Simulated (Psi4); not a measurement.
**F2 (fluorine): B3LYP/6-31G(d) (spherical functions)**

What is the vertical ionisation energy of F2 (fluorine) at B3LYP/6-31G* (spherical functions)? 

The calculation is run with Psi4 1.11.

3 further runs of the same task are left out: 3 set aside as unsound or not needed.

**The experiment to reproduce.**

From NIST CCCBDB; in doubt, as an older value, an estimate or one at odds with other calculations, for the gas: vertical ionisation energy 15.7 eV.

The results are compared with them further down.

## Step 1: The system as given

F2 has 2 atoms, charge 0, and is taken as a singlet. SMILES: `FF`. The coordinates come from a PBE0-D4/def2-TZVP relaxation.

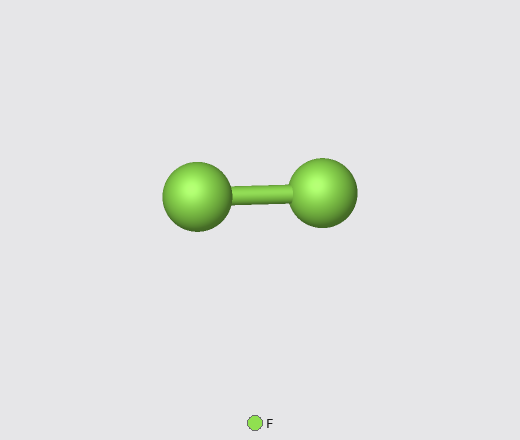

The structure, seen from a chosen angle (fluorine green).

## Step 2: The energy at B3LYP/6-31G(d) (spherical functions)

Contents of job.py:

```python
import psi4

psi4.set_memory('1600 MB')
psi4.set_num_threads(1)
psi4.set_output_file('run.log', False)

mol = psi4.geometry("""
0 1
F     -1.10341108     0.40137783    -0.55746921
F      1.10341108    -0.40137783     0.55746921
units bohr
symmetry c1
""")

psi4.set_options({
    'basis': '6-31G*',
    'puream': True,
    'e_convergence': 1e-09,
    'd_convergence': 1e-08,
    'scf_type': 'pk',
    'dft_radial_points': 99,
    'dft_spherical_points': 590,
})

e, wfn = psi4.energy("b3lyp", molecule=mol, return_wfn=True)
print('E =', round(e, 9))
```

Run with:

```console
python job.py
```

run.log:

```text
[...]
  Running in c1 symmetry.
[...]
  Nuclear repulsion =   31.159450805153512
[...]
  Multiplicity = 1
[...]
  Nalpha       = 9
  Nbeta        = 9
[...]
    Number of basis functions: 28
[...]
   @RKS iter   1:  -199.48524417589135   -2.58999e-01   5.99708e-03 ADIIS/DIIS
[...]
   @RKS iter   7:  -199.49476063950317   -2.84217e-13   8.10280e-10 DIIS
[...]
    Orbital Energies [Eh]
    ---------------------
    Doubly Occupied:
       1A    -24.789035     2A    -24.789002     3A     -1.350993
       4A     -1.083882     5A     -0.593216     6A     -0.529562
       7A     -0.529562     8A     -0.387713     9A     -0.387713
[...]
  @RKS Final Energy:  -199.49476063950317
   => Energetics <=
    Nuclear Repulsion Energy =             31.1594508051535115
    One-Electron Energy =                -340.3648780321152003
    Two-Electron Energy =                 126.5296223080670472
    DFT Exchange-Correlation Energy =     -16.8189557206085709
    Empirical Dispersion Energy =           0.0000000000000000
    VV10 Nonlocal Energy =                  0.0000000000000000
    Total Energy =                       -199.4947606395031698
[...]
 Multipole Moments:
 ------------------------------------------------------------------------------------
     Multipole            Electronic (a.u.)      Nuclear  (a.u.)        Total (a.u.)
 ------------------------------------------------------------------------------------
 L = 1.  Multiply by 2.5417464519 to convert [e a0] to [Debye]
 Dipole X            :         -0.0000000            0.0000000           -0.0000000
 Dipole Y            :          0.0000000            0.0000000            0.0000000
 Dipole Z            :          0.0000000            0.0000000            0.0000000
 Magnitude           :                                                    0.0000000
[...]
```

On the terminal:

```text
E = -199.49476064
```

Wall time 5.4 s (1 thread of Intel Xeon Platinum 8259CL at 2.50GHz (Skylake/Cascade Lake), shared host); peak memory 0.29 GiB.

## Step 3: The doublet cation, same level

Contents of calc.in:

```
memory 1.6 GB

molecule {
  1 2
  F     -0.583900     0.212400    -0.295000
  F      0.583900    -0.212400     0.295000
  symmetry c1
}

set {
  reference uks
  puream true
  e_convergence 1e-09
  d_convergence 1e-08
  scf_type pk
  dft_radial_points 99
  dft_spherical_points 590
  maxiter 100
}

e, wfn = energy('b3lyp/6-31G*', return_wfn=True)
oeprop(wfn, 'DIPOLE', 'QUADRUPOLE', 'LOWDIN_CHARGES')
```

Run with:

```console
psi4 calc.in calc.out -n 1
```

calc.out:

```text
[...]
  Running in c1 symmetry.
[...]
  Nuclear repulsion =   31.159450748216873
[...]
  Multiplicity = 2
[...]
  Nalpha       = 9
  Nbeta        = 8
[...]
    Number of basis functions: 28
[...]
   @UKS iter   1:  -198.86625410228291    3.59991e-01   1.52168e-02 ADIIS/DIIS
[...]
   @UKS iter   8:  -198.92723748754975   -5.05906e-12   9.03773e-09 DIIS
[...]
   @S^2 Observed:                7.522637232E-01
[...]
    Orbital Energies [Eh]
    ---------------------
    Alpha Occupied:
       1A    -25.369599     2A    -25.369569     3A     -1.880423
       4A     -1.611458     5A     -1.100071     6A     -1.077686
       7A     -1.028269     8A     -0.949061     9A     -0.895540
    Alpha Virtual:
      10A     -0.628783    11A      0.587404    12A      0.619792
      13A      0.662567    14A      0.790293    15A      0.791006
      16A      0.802555    17A      0.820262    18A      1.070229
      19A      1.094577    20A      1.218027    21A      1.218137
      22A      1.306605    23A      1.476505    24A      1.477672
      25A      1.609961    26A      1.995311    27A      2.024352
[...]
  @UKS Final Energy:  -198.92723748754975
   => Energetics <=
    Nuclear Repulsion Energy =             31.1594507482168730
    One-Electron Energy =                -331.1190655058929906
    Two-Electron Energy =                 117.3919233043954904
    DFT Exchange-Correlation Energy =     -16.3595460342691474
    Empirical Dispersion Energy =           0.0000000000000000
    VV10 Nonlocal Energy =                  0.0000000000000000
    Total Energy =                       -198.9272374875497462
[...]
 Multipole Moments:
 ------------------------------------------------------------------------------------
     Multipole            Electronic (a.u.)      Nuclear  (a.u.)        Total (a.u.)
 ------------------------------------------------------------------------------------
 L = 1.  Multiply by 2.5417464519 to convert [e a0] to [Debye]
 Dipole X            :          0.0000000            0.0000000            0.0000000
 Dipole Y            :         -0.0000000            0.0000000           -0.0000000
 Dipole Z            :         -0.0000000            0.0000000           -0.0000000
 Magnitude           :                                                    0.0000000
 L = 2.  Multiply by 1.3450342976 to convert [e a0^2] to [Debye ang]
 Quadrupole XX       :        -33.7878607           30.4090578           -3.3788029
 Quadrupole XY       :          0.0000000           -0.0000000           -0.0000000
[...]
```

It took 5.4 s on 1 thread of Intel Xeon Platinum 8259CL at 2.50GHz (Skylake/Cascade Lake), shared host; peak memory 0.29 GiB.

## Step 4: What came out

Level: B3LYP/6-31G* (spherical functions).

```
                                          quantity          value
                          singlet F2: total energy  -199.49476 Eh
                         singlet F2: dipole moment         0.00 D
                           singlet F2: HOMO energy      -10.55 eV
                           singlet F2: LUMO energy       -2.94 eV
                         singlet F2: HOMO–LUMO gap        7.61 eV
                      doublet cation: total energy  -198.92724 Eh
doublet cation: HOMO energy (highest over α and β)      -23.85 eV
 doublet cation: LUMO energy (lowest over α and β)      -20.34 eV
                              doublet cation: ⟨S²⟩          0.752
vertical ionisation energy (to the doublet cation)      15.443 eV
```

What this shows: The vertical ionisation energy comes to 15.44 eV (1490 kJ/mol). −ε(HOMO) before ionisation, 10.55 eV, is 4.89 eV below this ionisation energy. The measured vertical value is 15.70 eV (NIST CCCBDB; in doubt, as an older value, an estimate or one at odds with other calculations): this level is 0.26 eV (1.6 %) too low.
